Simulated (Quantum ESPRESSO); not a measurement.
Consider Cu2S (Fm-3m).

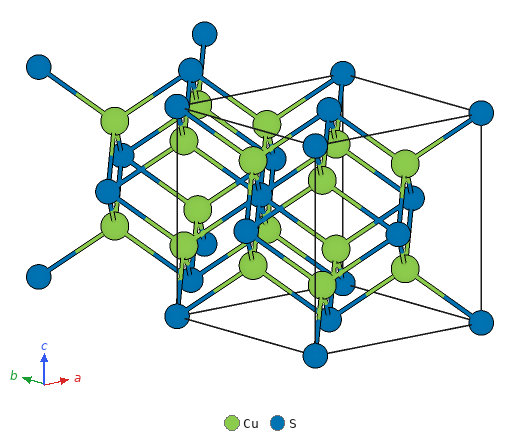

The structure (copper green, sulfur blue). 1×2×1 conventional cells are drawn. Some periodic images of atoms are drawn too.

```cif
data_structure
_symmetry_space_group_name_H-M 'P 1'
_symmetry_Int_Tables_number 1
_cell_length_a 3.9265
_cell_length_b 3.9265
_cell_length_c 3.9265
_cell_angle_alpha 60.000
_cell_angle_beta 60.000
_cell_angle_gamma 60.000
_cell_volume 42.81
loop_
_atom_site_label
_atom_site_type_symbol
_atom_site_fract_x
_atom_site_fract_y
_atom_site_fract_z
_atom_site_occupancy
Cu1 Cu 0.25000 0.25000 0.25000 1
Cu2 Cu 0.75000 0.75000 0.75000 1
S3 S 0.00000 0.00000 0.00000 1
```

Absorber: atom 3, with 8 Cu at 2.40 Å (cubic, site symmetry m-3m). Method: Quantum ESPRESSO XSpectra, LDA, excited-electron core hole (neutral cell), 12-atom cell with 5.6 Å between holes, 6×6×6 k points, dipole transitions, Lorentzian half width 0.3 eV up to 4 eV, rising linearly to 2.5 eV at 25 eV.

Q: What does the S K edge look like?

Main maxima up to 24 eV above the zero (height): 3.1 eV (2.54) and 13.1 eV (0.98). A K edge sees empty p states on the absorber. The total-energy difference is 2475.64 eV. One term is added: -16.82 eV, since the hole is spin-paired here and a spin-polarised one costs that much less in the free atom (computed apart). The photon energy is then 2458.82 eV. The functional leaves an error in such absolute values: in the free atom LDA prices this hole 9.1 eV below PBE (computed apart), and PBE is itself good to a few eV.

The S K spectrum (energy from the energy zero of the input (xe0, at the border of filled and empty states); intensity scaled to a mean of 1 over the first 20 eV; the points at xe0, where the cut of filled states can leave a spike, are interpolated):

| E (eV) | intensity |
| --- | --- |
| -2.0 | 0.05 |
| -0.5 | 0.15 |
| 1.0 | 0.92 |
| 2.5 | 1.73 |
| 4.0 | 1.88 |
| 5.5 | 1.48 |
| 7.0 | 0.88 |
| 8.5 | 0.69 |
| 10.0 | 0.71 |
| 11.5 | 0.92 |
| 13.0 | 0.98 |
| 14.5 | 0.86 |
| 16.0 | 0.70 |
| 17.5 | 0.67 |
| 19.0 | 0.67 |
| 20.5 | 0.69 |
| 22.0 | 0.74 |
| 23.5 | 0.85 |
| 25.0 | 0.90 |
| 26.5 | 0.86 |
| 28.0 | 0.82 |
| 29.5 | 0.81 |
| 31.0 | 0.82 |

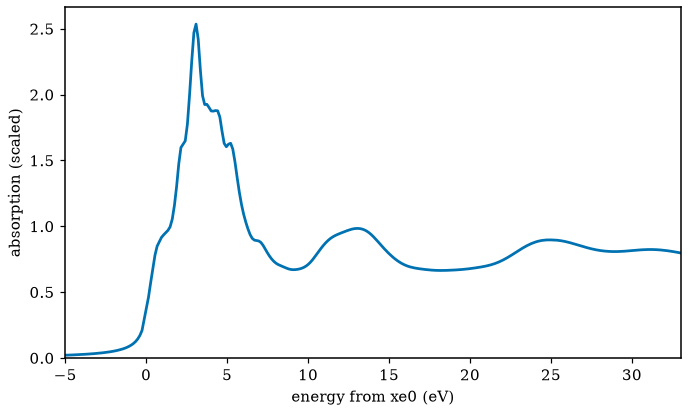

The S K edge.

The unit cell's mesh shows no gap over 0.35 eV. That is right for a metallic compound; for a small-gap or correlated insulator it would be the fault of the functional or of the assumed magnetic order, and the hole would be screened too well. The holes are only 5.6 Å apart, so the shape is probably not converged with cell size; no larger cell was run here. The structure is a computed Materials Project entry and may be a hypothetical form.

What the underlying runs cost (LDA, Cu2S, cutoff 46 Ry), on shared hosts:

| program | run | atoms | k-mesh | core hole | hardware | wall time |
| --- | --- | --- | --- | --- | --- | --- |
| Quantum ESPRESSO's pw.x | SCF | 3 | 8×8×8 | – | 4 MPI ranks of Intel Xeon 6975P-C (Granite Rapids) | 4.1 s |
| Quantum ESPRESSO's pw.x | SCF | 12 | 5×5×5 | XCH | 4 MPI ranks of Intel Xeon 6975P-C (Granite Rapids) | 19 s |
| Quantum ESPRESSO's xspectra.x | a stored spectrum broadened anew | 12 | 6×6×6 | XCH | 1 thread of Intel Xeon 6975P-C (Granite Rapids) | 2.6 s |

Each time is that of one step. Some steps read the files of earlier runs, which need not all be listed here.

[Banner, clock and machine lines of the logs are left out without a mark of their own.]

[Logs are printed without paths, hosts, clocks, repeated set-up lines and the standing remarks that a program may print on its own settings, such as how far it seeks lower states.]

[Hosts, paths, dates, database ids (printed as entryN), source tags and the programs' standing remarks are cut or masked in the printed files.]

[Lists of maxima count a maximum above −3 eV only where it reaches 4 % of the highest in the window and stands out from its surroundings by 2 % of it (1.5 % where it reaches 55 %); shoulders and weaker maxima are passed over, and of the rest the first, up to two pre-edge ones and the few strongest are named.]

[This study's Quantum ESPRESSO runs used version 7.5.]
